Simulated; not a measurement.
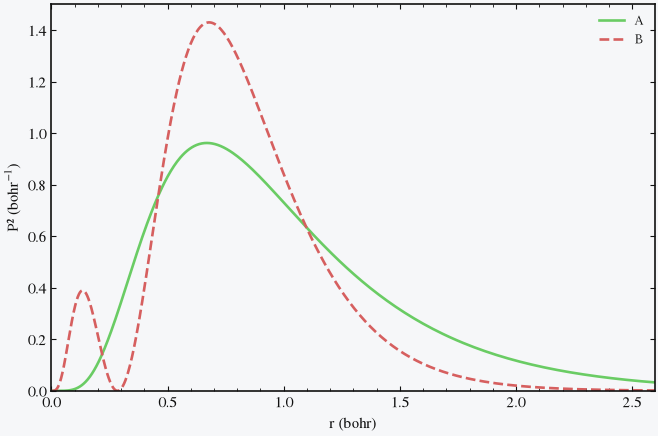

System: the Co²⁺ ion, configuration [Ar] 3d7 (high spin). The calculation used the in-house radial solver at this level: scalar-relativistic Kohn-Sham, r2SCAN, spin-polarised, spherical densities, finite nucleus.

```
Z 27
configuration [Ar] 3d7
relativity scalar-relativistic
functional r2scan,r2scan
spin polarised
nucleus finite rms 3.7875 fm
c 137.035999084
```

The plot shows the radial probability densities P² of 3d up and 3p up.

**Which curve belongs to which orbital?**

A is 3d up; B is 3p up. 3p up: outer maximum at 0.679 bohr, ⟨r⟩ = 0.815 bohr, 1 node, eigenvalue −88.5 eV; 3d up: outer maximum at 0.669 bohr, ⟨r⟩ = 0.999 bohr, 0 nodes, eigenvalue −28.7 eV.

Run time: the run behind this took 0.16 s on one thread (processor not recorded).
